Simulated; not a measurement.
# Ge: biaxial against axial strain, part 3 of 3

This session takes Ge and sets out to map the energy over biaxial and axial strain.

DFT PBEsol, scalar-relativistic, plane waves, PAW. Earlier steps stand in the parts before.

**26. p = 0.025, q = -0.025**

Contents of input.yaml:

```yaml
crystal:
  lattice:
    - [1.432077725, -2.6655289, 0.0]
    - [1.432077725, 2.6655289, 0.0]
    - [0.0, 0.0, 2.630775225]
  atoms:
    - { symbol: Ge, position: [0.5, 0.5, 0.0] }
basis:
  ecutwfc: 420
kpoints:
  mp_grid: { grid: [20, 20, 18] }
hamiltonian:
  xc: pbesol
scf:
  occupations: { method: gaussian, width: 0.15 }
output:
  forces: true
  stress: true
  eigenvalues: true
```

Launch:

```sh
$ dft run input.yaml --threads 1 --pin off --max-ram 2560MiB --backend cpu --events-out ev --progress --plain --runs-dir out
```

Output, cut to the lines that bear on the results:

```text
Warning: RAYON_NUM_THREADS=1 ignored (pool sized by the plan → 1); use --threads N
[...]
Pseudopotentials: kind: paw
Pseudopotential: Ge, paw, valence charge 14, recommended cutoff 420 eV (normal), Ge.paw
Functional definition: PBEsol
[...]
Crystal: 1 atoms, lattice volume = 20.085 Å³
Basis set: ecut = 420 eV, 393 PW (Γ), exchange–correlation on 48×48×36 points (8 copies of the dense FFT grid, shifted against one another)
[...]
Fermi energy:    9.891316 eV
[...]
--- Forces (eV/Å), atoms counted from 1 ---
  atom   1  Ge    -0.00000000     0.00000000     0.00000000
[...]
--- Stress (GPa, compression-positive) ---
       -7.004653       0.000000       0.000000
        0.000000      -8.300585       0.000000
        0.000000       0.000000      -0.052740
  P = ⅓ Tr σ = -5.1193 GPa (-51.193 kbar)
--- Band table (eV; the first three rows and the last of 1110) ---
  k-point 0: bands = ["-14.8546", "-14.7622", "-14.7207", "-14.6192", "-14.6029", "-2.8049", "16.1365", "17.5077", "17.6846", "20.3320", "21.9037"]
[...]
```

Run time: 9.8 s. Hardware: 1 thread of Intel Xeon Platinum 8488C (Sapphire Rapids), shared host; peak memory 0.56 GiB.

**27. At p = 0.025, q = 0.025**

Changes to input.yaml since step 26:

```diff
@@ -4,3 +4,3 @@
     - [1.432077725, 2.6655289, 0.0]
-    - [0.0, 0.0, 2.630775225]
+    - [0.0, 0.0, 2.765686775]
   atoms:
@@ -19 +19,5 @@
   eigenvalues: true
+  write_density: true
+  write_potential: true
+  elf: true
+  volumetric_format: npy
```

Launch:

```sh
$ dft run input.yaml --threads 1 --pin off --max-ram 2560MiB --backend cpu --events-out ev --progress --plain --runs-dir out
```

Output, cut to the lines that bear on the results:

```text
Warning: RAYON_NUM_THREADS=1 ignored (pool sized by the plan → 1); use --threads N
[...]
Pseudopotentials: kind: paw
Pseudopotential: Ge, paw, valence charge 14, recommended cutoff 420 eV (normal), Ge.paw
Functional definition: PBEsol
[...]
Crystal: 1 atoms, lattice volume = 21.115 Å³
Basis set: ecut = 420 eV, 413 PW (Γ), exchange–correlation on 48×48×40 points (8 copies of the dense FFT grid, shifted against one another)
[...]
Fermi energy:    9.182437 eV
[...]
--- Forces (eV/Å), atoms counted from 1 ---
  atom   1  Ge    -0.00000000     0.00000000     0.00000000
[...]
--- Stress (GPa, compression-positive) ---
       -7.253070       0.000000       0.000000
        0.000000      -8.165822       0.000000
        0.000000       0.000000      -7.616250
  P = ⅓ Tr σ = -7.6784 GPa (-76.784 kbar)
--- Band table (eV; the first three rows and the last of 1110) ---
  k-point 0: bands = ["-15.4810", "-15.4355", "-15.3946", "-15.3117", "-15.2956", "-3.1065", "15.4365", "15.8073", "17.1867", "19.0124", "21.0980"]
[...]
```

Run time: 14 s. Hardware: 1 thread of Intel Xeon Platinum 8488C (Sapphire Rapids), shared host; peak memory 0.55 GiB.

Axes a, b and c in the maps are those of this run's conventional cell (a, b, c = 2.864, 5.331, 2.766 Å).

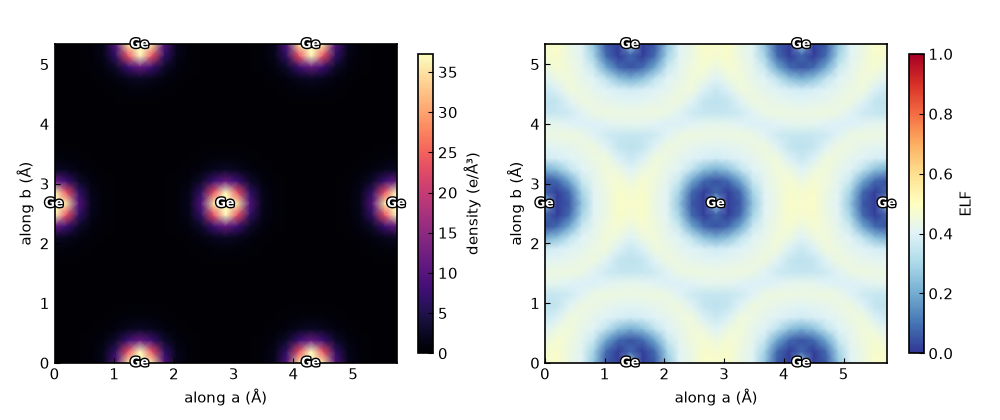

Density (left) and ELF (right) in a lattice plane of the grid's cell (edges 2.86 and 5.33 Å, at 0.000 of the third edge), which holds Ge. Only atoms in the plane are labelled; the density scale stops at 37.25 e/Å³. Both are smooth fields of the valence electrons: close to the nuclei they are not physical.

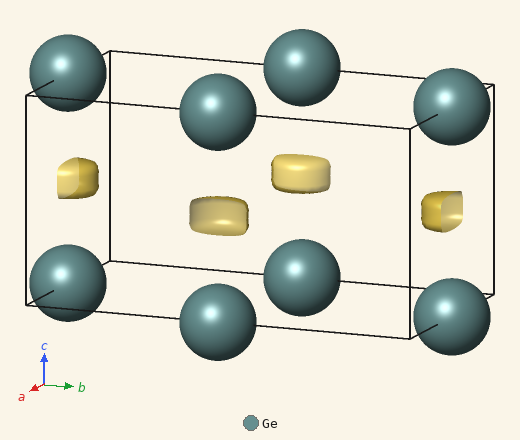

Surface of ELF = 0.56, drawn in one cell.

The highest ELF values outside the cores: 0.62 on the Ge–Ge line, 1.4 Å from Ge.

**28. The scan collected**

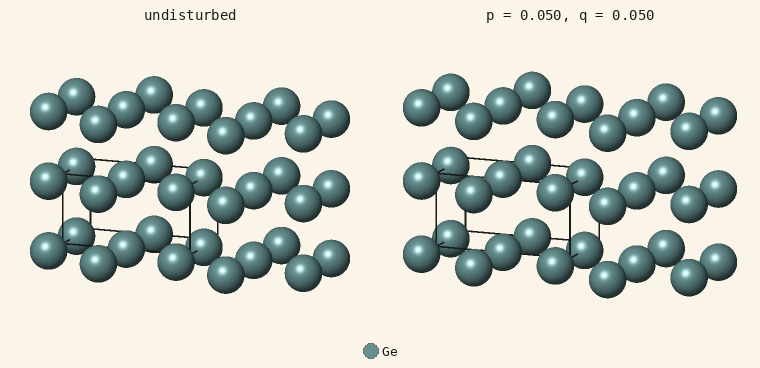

The undisturbed cell and the costliest point of the scan, at one scale, with neighbouring cells.

Energy above the undisturbed cell in meV/atom; points alike by symmetry are filled in, and a dash was not computed:

| p \ q | -0.050 | -0.025 | 0.000 | 0.025 | 0.050 |
| --- | --- | --- | --- | --- | --- |
| -0.050 | 26.2 | 11.8 | 13.4 | 27.3 | 50.8 |
| -0.025 | -1.8 | -14.5 | -10.1 | 6.5 | 32.0 |
| 0.000 | 4.9 | -5.3 | 0.0 | 18.7 | 46.5 |
| 0.025 | 38.3 | 30.6 | 37.6 | 56.7 | 85.8 |
| 0.050 | 91.3 | 86.4 | 95.3 | 115.7 | 145.1 |

Pressure in GPa:

| p \ q | -0.050 | -0.025 | 0.000 | 0.025 | 0.050 |
| --- | --- | --- | --- | --- | --- |
| -0.050 | 8.9 | 6.1 | 4.0 | 2.2 | 0.9 |
| -0.025 | 3.6 | 1.2 | -0.7 | -2.2 | -3.3 |
| 0.000 | -0.4 | -2.4 | -4.1 | -5.4 | -6.3 |
| 0.025 | -3.3 | -5.1 | -6.6 | -7.7 | -8.5 |
| 0.050 | -5.4 | -7.0 | -8.3 | -9.3 | -10.0 |

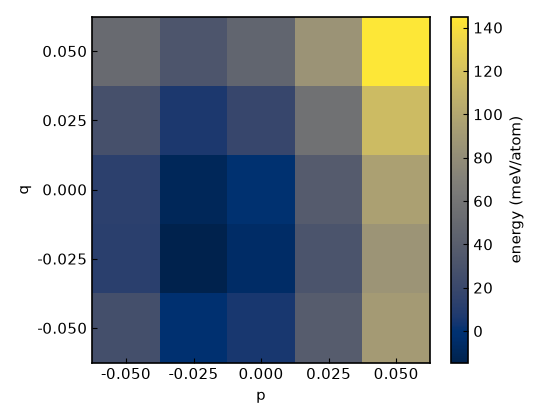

The energy map; blank cells were not computed.

**29. Outcome**

What follows sums up all 3 parts.

```
                         quantity                                      value
                    highest point  145.1 meV/atom at (p, q) = (0.050, 0.050)
lowest point away from the origin         -14.5 meV/atom at (-0.025, -0.025)
```

Of the points run, the lowest is (-0.025, -0.025), 14.5 meV/atom below the undisturbed cell, which was taken as given and not relaxed at this level. At |p| = |q| = 0.050, points where p and q have the same sign cost 85.6 meV/atom on average, those of opposite sign 71.0: stretching in the plane is cheaper with a contraction along z.
